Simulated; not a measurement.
# C4H10O: one molecule under many settings

How do the results and run time of C4H10O respond when the settings are drawn wide?

Method: the settings change from run to run; program: unnamed code, Gaussian basis.

### 1 The relaxed structure

An earlier PBE0-D4 in a triple-zeta def2 set relaxation fixed the geometry.

SMILES `CCC(C)O`, 15 atoms, charge 0, spin multiplicity 1.

Atoms are counted from 1 here; the program's logs count them from 0.

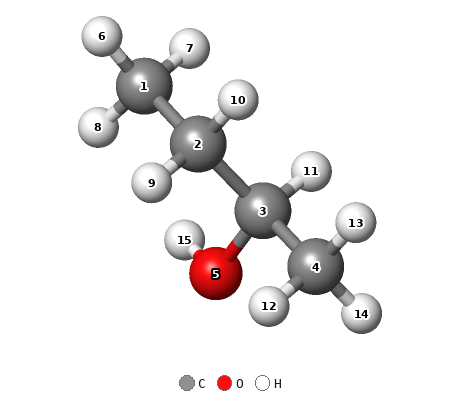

The geometry (carbon grey, oxygen red, hydrogen white); atoms are numbered from 1 in the order of the file.

Geometry (Å):

```xyz
15
C4H10O
C    -0.34290    1.88673    0.15078
C     0.24516    0.55233    0.57598
C     0.03055   -0.56117   -0.43936
C     0.63735   -1.86830    0.01348
O    -1.34818   -0.81166   -0.66378
H    -0.11350    2.67041    0.87566
H     0.05556    2.20588   -0.81730
H    -1.43321    1.84284    0.07126
H    -0.19029    0.23639    1.53032
H     1.32278    0.66231    0.73895
H     0.50403   -0.25880   -1.38820
H     0.17757   -2.19081    0.95103
H     1.71249   -1.76130    0.17185
H     0.47025   -2.64555   -0.73375
H    -1.74967   -0.00998   -1.00751
```

### 2 RPA/6-31G*

Input file in.yaml:

```yaml
crystal:
  periodic: [false, false, false]
  atoms:
    - {symbol: C, position_ang: [-0.342900, 1.886726, 0.150780]}
    - {symbol: C, position_ang: [0.245160, 0.552328, 0.575978]}
    - {symbol: C, position_ang: [0.030548, -0.561175, -0.439364]}
    - {symbol: C, position_ang: [0.637345, -1.868296, 0.013484]}
    - {symbol: O, position_ang: [-1.348179, -0.811660, -0.663783]}
    - {symbol: H, position_ang: [-0.113496, 2.670412, 0.875656]}
    - {symbol: H, position_ang: [0.055560, 2.205877, -0.817297]}
    - {symbol: H, position_ang: [-1.433208, 1.842835, 0.071256]}
    - {symbol: H, position_ang: [-0.190294, 0.236386, 1.530320]}
    - {symbol: H, position_ang: [1.322776, 0.662311, 0.738948]}
    - {symbol: H, position_ang: [0.504033, -0.258803, -1.388205]}
    - {symbol: H, position_ang: [0.177571, -2.190805, 0.951032]}
    - {symbol: H, position_ang: [1.712494, -1.761302, 0.171851]}
    - {symbol: H, position_ang: [0.470255, -2.645552, -0.733746]}
    - {symbol: H, position_ang: [-1.749667, -0.009984, -1.007508]}
basis:
  gaussian: {orbitals: "6-31G*"}
hamiltonian: {xc: {name: HF}}
correlation: {method: rpa}
```

Command:

```bash
> dft run in.yaml --threads 4 --pin off --events-out ev --progress --plain --max-ram 10444MiB
```

What it wrote:

```text
Functional definition: HF
  name "HF"
  cite "Fock, Z. Phys. 61, 126 (1930) doi:10.1007/BF01340294"
  parent pbe
  exchange = exact_x
  correlation = 0
1025 factors; integrals over basis functions are off by at most 7.1e-4 eV
mean field evaluation 1: about -6313.8192 eV, gradient 3.7e1 eV
mean field evaluation 2: about -6313.8186 eV, gradient 3.7e1 eV
mean field evaluation 4: about -6317.0407 eV, gradient 4.2e0 eV
mean field evaluation 8: about -6317.0844 eV, gradient 9.2e-5 eV
mean field -6317.08435968 eV, -232.1485683445 hartree, gradient 1.4e-6 eV, S^2 0.000000; 0 other end points of the search recorded, 0 dependent functions left out
5 core orbitals not correlated: weight in the atoms' cores, before any rotation towards them, 1.000 or more for the frozen orbitals, at most 0.000 for the correlated occupied ones
reference -6317.08435968 eV, -232.1485683445 hartree; 16, 16 occupied and 74, 74 virtual orbitals, 1025 factors
Total energy: -6339.28772534 eV, -232.9645269828 hartree
```

Wall time 0.45 s (4 threads of Intel Xeon 6975P-C, shared host).

### 3 revPBE/def2-TZVPP

This run has unrestricted orbitals.

in.yaml: that of step 2 with these lines changed.

```diff
@@ -19,4 +19,5 @@
 basis:
-  gaussian: {orbitals: "6-31G*"}
-hamiltonian: {xc: {name: HF}}
-correlation: {method: rpa}
+  gaussian: {orbitals: def2-TZVPP}
+magnetization: {spin_polarized: true, initial_magnetization: 0}
+hamiltonian: {xc: {name: revPBE}}
+output: {forces: true}
```

Launched as before.

What it wrote, shortened:

```text
Functional definition: revPBE
  name "revPBE"
  cite "Zhang & Yang, Phys. Rev. Lett. 80, 890 (1998) doi:10.1103/PhysRevLett.80.890"
  cite "Perdew, Burke & Ernzerhof, Phys. Rev. Lett. 77, 3865 (1996) doi:10.1103/PhysRevLett.77.3865"
[...]
1461 factors; their error is unknown
[...]
mean field -6358.91343774 eV, -233.6857586107 hartree, gradient 2.2e-5 eV, S^2 0.000000; 0 other end points of the search recorded, 0 dependent functions left out
[...]
reference -6358.91349699 eV, -233.6857607881 hartree; 21, 21 occupied and 274, 274 virtual orbitals, 1461 factors
Total energy: -6358.91349699 eV, -233.6857607881 hartree
Atom 0 at    -0.342900     1.886726     0.150780 Å, force    -0.043473     0.198056    -0.019706 eV/Å
Atom 1 at     0.245160     0.552328     0.575978 Å, force     0.121118     0.060618     0.176699 eV/Å
[...]
Atom 5 at    -0.113496     2.670412     0.875656 Å, force     0.041665     0.196030     0.156623 eV/Å
Atom 6 at     0.055560     2.205877    -0.817297 Å, force     0.079371     0.100713    -0.210303 eV/Å
Atom 7 at    -1.433208     1.842835     0.071256 Å, force    -0.244339     0.019348    -0.020956 eV/Å
Atom 8 at    -0.190294     0.236386     1.530320 Å, force    -0.081491    -0.059775     0.226133 eV/Å
Atom 9 at     1.322776     0.662311     0.738948 Å, force     0.244347     0.038047     0.059802 eV/Å
Atom 10 at     0.504033    -0.258803    -1.388205 Å, force     0.145788     0.071601    -0.233284 eV/Å
Atom 11 at     0.177571    -2.190805     0.951032 Å, force    -0.082500    -0.100285     0.209435 eV/Å
Atom 12 at     1.712494    -1.761302     0.171851 Å, force     0.236963    -0.003696     0.036499 eV/Å
Atom 13 at     0.470255    -2.645552    -0.733746 Å, force    -0.017911    -0.201315    -0.158107 eV/Å
Atom 14 at    -1.749667    -0.009984    -1.007508 Å, force    -0.204776     0.374829    -0.171114 eV/Å
Dipole moment:     0.145329     0.277286    -0.025642 e Å
```

It took 2.7 s on 4 threads of Intel Xeon 6975P-C, shared host.

Largest force 0.843 eV/Å, dipole 1.51 D, ⟨S²⟩ 0.000.

### 4 B97/cc-pVTZ

This run has unrestricted orbitals.

in.yaml: that of step 3 with these lines changed.

```diff
@@ -19,5 +19,4 @@
 basis:
-  gaussian: {orbitals: def2-TZVPP}
+  gaussian: {orbitals: cc-pVTZ}
 magnetization: {spin_polarized: true, initial_magnetization: 0}
-hamiltonian: {xc: {name: revPBE}}
-output: {forces: true}
+hamiltonian: {xc: {name: B97}}
```

Launched as before.

What it wrote, shortened:

```text
Functional definition: B97
  name "B97"
  cite "Becke, J. Chem. Phys. 107, 8554 (1997) doi:10.1063/1.475007"
[...]
      + integral(e_c_pw_opposite_spin*poly(b97_u_opposite, cos0, cos1, cos2))
1423 factors; their error is unknown
[...]
mean field -6358.62784214 eV, -233.6752631659 hartree, gradient 8.9e-5 eV, S^2 0.000000; 0 other end points of the search recorded, 0 dependent functions left out
reference -6358.62786901 eV, -233.6752641535 hartree; 21, 21 occupied and 269, 269 virtual orbitals, 1423 factors
Total energy: -6358.62786901 eV, -233.6752641535 hartree
```

Wall time 7 s (4 threads of Intel Xeon 6975P-C, shared host); peak memory 1.1 GiB.

⟨S²⟩ 0.000.

### 5 RPA/def2-TZVPD

Options: atoms shaken by 0.15 Å.

Input file in.yaml:

```yaml
crystal:
  periodic: [false, false, false]
  atoms:
    - {symbol: C, position_ang: [-0.208029, 1.924335, 0.126565]}
    - {symbol: C, position_ang: [0.301228, 0.647797, 0.530824]}
    - {symbol: C, position_ang: [-0.085951, -0.601878, -0.671777]}
    - {symbol: C, position_ang: [0.635899, -1.660496, 0.119752]}
    - {symbol: O, position_ang: [-1.293289, -0.697936, -0.727812]}
    - {symbol: H, position_ang: [-0.269285, 2.772624, 0.943118]}
    - {symbol: H, position_ang: [0.279499, 2.114274, -0.788537]}
    - {symbol: H, position_ang: [-1.401473, 1.685693, 0.241804]}
    - {symbol: H, position_ang: [-0.072903, 0.305247, 1.583474]}
    - {symbol: H, position_ang: [1.500427, 0.522401, 0.656632]}
    - {symbol: H, position_ang: [0.807791, -0.245243, -1.511025]}
    - {symbol: H, position_ang: [0.155967, -1.860217, 1.000715]}
    - {symbol: H, position_ang: [1.870654, -1.701853, 0.353336]}
    - {symbol: H, position_ang: [0.594895, -2.760249, -1.062837]}
    - {symbol: H, position_ang: [-1.703519, -0.232918, -1.050705]}
basis:
  gaussian: {orbitals: def2-TZVPD}
hamiltonian: {xc: {name: HF}}
correlation: {method: rpa}
```

The command is unchanged.

What it wrote:

```text
Functional definition: HF
  name "HF"
  cite "Fock, Z. Phys. 61, 126 (1930) doi:10.1007/BF01340294"
  parent pbe
  exchange = exact_x
  correlation = 0
1951 factors; integrals over basis functions are off by at most 1.1e-3 eV
mean field evaluation 1: about -6304.2252 eV, gradient 4.6e1 eV
mean field evaluation 2: about -6304.2897 eV, gradient 4.6e1 eV
mean field evaluation 4: about -6309.4103 eV, gradient 4.5e0 eV
mean field evaluation 8: about -6309.4953 eV, gradient 3.1e-1 eV
mean field -6309.49580184 eV, -231.8696939879 hartree, gradient 2.7e-6 eV, S^2 0.000000; 0 other end points of the search recorded, 0 dependent functions left out
5 core orbitals not correlated: weight in the atoms' cores, before any rotation towards them, 1.000 or more for the frozen orbitals, at most 0.000 for the correlated occupied ones
reference -6309.49580184 eV, -231.8696939879 hartree; 16, 16 occupied and 257, 257 virtual orbitals, 1951 factors
Total energy: -6340.23817481 eV, -232.9994553565 hartree
```

Run time: 6 s. Hardware: 4 threads of Intel Xeon 6975P-C, shared host; peak memory 1 GiB.

### 6 RPA/6-31G*

Options: atoms shaken by 0.03 Å.

Input file in.yaml:

```yaml
crystal:
  periodic: [false, false, false]
  atoms:
    - {symbol: C, position_ang: [-0.319733, 1.898062, 0.151552]}
    - {symbol: C, position_ang: [0.228345, 0.584532, 0.562521]}
    - {symbol: C, position_ang: [0.027327, -0.521717, -0.480922]}
    - {symbol: C, position_ang: [0.635543, -1.855026, 0.087136]}
    - {symbol: O, position_ang: [-1.314059, -0.775796, -0.639381]}
    - {symbol: H, position_ang: [-0.117422, 2.674459, 0.884007]}
    - {symbol: H, position_ang: [0.052559, 2.143956, -0.839739]}
    - {symbol: H, position_ang: [-1.433687, 1.834348, 0.099690]}
    - {symbol: H, position_ang: [-0.220579, 0.240565, 1.502485]}
    - {symbol: H, position_ang: [1.290693, 0.695743, 0.763981]}
    - {symbol: H, position_ang: [0.560177, -0.275427, -1.357502]}
    - {symbol: H, position_ang: [0.214738, -2.185134, 0.930792]}
    - {symbol: H, position_ang: [1.714950, -1.783324, 0.155407]}
    - {symbol: H, position_ang: [0.486759, -2.620725, -0.726614]}
    - {symbol: H, position_ang: [-1.753556, -0.040701, -1.034651]}
basis:
  gaussian: {orbitals: "6-31G*"}
hamiltonian: {xc: {name: HSE06}}
correlation: {method: rpa}
```

Launched as before.

What it wrote, shortened:

```text
Functional definition: HSE06
  name "HSE06"
  cite "Heyd, Scuseria & Ernzerhof, J. Chem. Phys. 118, 8207 (2003) doi:10.1063/1.1564060"
  cite "Krukau, Vydrov, Izmaylov & Scuseria, J. Chem. Phys. 125, 224106 (2006) doi:10.1063/1.2404663"
  cite "Heyd & Scuseria, J. Chem. Phys. 120, 7274 (2004) doi:10.1063/1.1668634"
  cite "Ernzerhof & Perdew, J. Chem. Phys. 109, 3313 (1998) doi:10.1063/1.476928"
  cite "Perdew, Burke & Ernzerhof, Phys. Rev. Lett. 77, 3865 (1996) doi:10.1103/PhysRevLett.77.3865"
  parent pbe
[...]
  # The whole range is PBE's own exchange, as in plane waves. The composition of these papers is wPBEh.
[...]
1022 factors; integrals over basis functions are off by at most 1.3e-3 eV
131 factors; integrals over basis functions are off by at most 2.2e-7 eV
[...]
mean field -6349.87990599 eV, -233.3537824418 hartree, gradient 8.8e-6 eV, S^2 0.000000; 0 other end points of the search recorded, 0 dependent functions left out
5 core orbitals not correlated: weight in the atoms' cores, before any rotation towards them, 1.000 or more for the frozen orbitals, at most 0.000 for the correlated occupied ones
reference -6316.11718486 eV, -232.1130253255 hartree; 16, 16 occupied and 74, 74 virtual orbitals, 1022 factors
Total energy: -6344.68184267 eV, -233.1627571384 hartree
```

Run time: 1.1 s. Hardware: 4 threads of Intel Xeon 6975P-C, shared host.

(Part 1 of 2 ends here.)
